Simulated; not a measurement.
# Phonons of LiH

LiH, cubic, space group Fm3̄m (No. 225), a = 3.909 Å. The plot shows phonons computed with LDA from the forces in 5 × 5 × 5 supercells with displaced atoms (a plane-wave cutoff of 420 eV and 10 × 10 × 10 k-points for the unit cell), at the computed lattice constants. The density of states is smoothed a little.

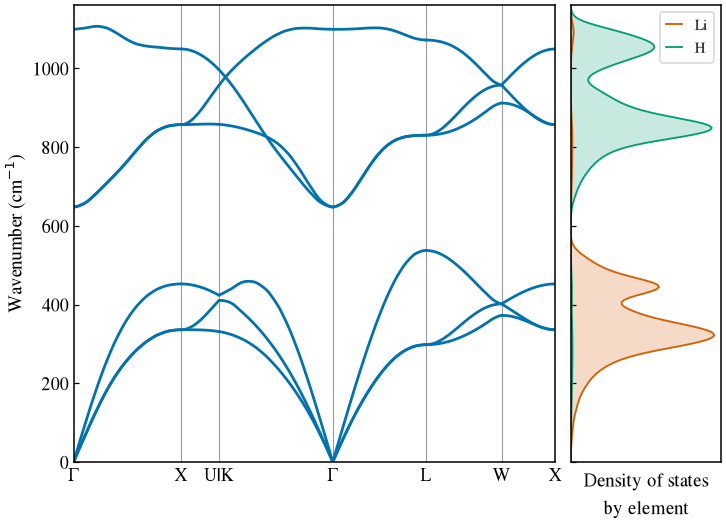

## Read from the plot

1. What do the slopes of the acoustic branches at Γ tell?
2. Which of the acoustic branches coincide along a line from Γ?
3. What is the highest frequency on the path, in cm⁻¹ and in meV?
4. How many atoms does the primitive cell hold, judging by the number of branches?

## Answers

1. The slopes of the acoustic branches next to Γ give speeds of sound towards X of 7.4 km/s for the two transverse waves and 10.6 km/s for the longitudinal one.
2. Along Γ–X, for example, the two lowest branches coincide: they are the transverse acoustic pair, which reaches 336 cm⁻¹ at X.
3. 1107 cm⁻¹, which is 137.3 meV.
4. Two: there are 6 branches, three for each atom.

Under the gap Li carries nearly 100 % of the kinetic energy, over it H carries nearly 100 %. Close to Γ the long-range electric field of the longitudinal optical vibrations matters: towards X the highest mode starts at 1100 cm⁻¹, while without that field no zone-centre mode would lie above 648 cm⁻¹.

Measured cost: 87 min on 16 threads of Arm Neoverse V2, shared host (finite-displacement phonons and thermal conductivity, LDA, LiH, 2 atoms in the unit cell, k-mesh 10×10×10, cutoff 420 eV, supercell 5×5×5, third-order supercell 5×5×5, dense mesh 27×27×27).
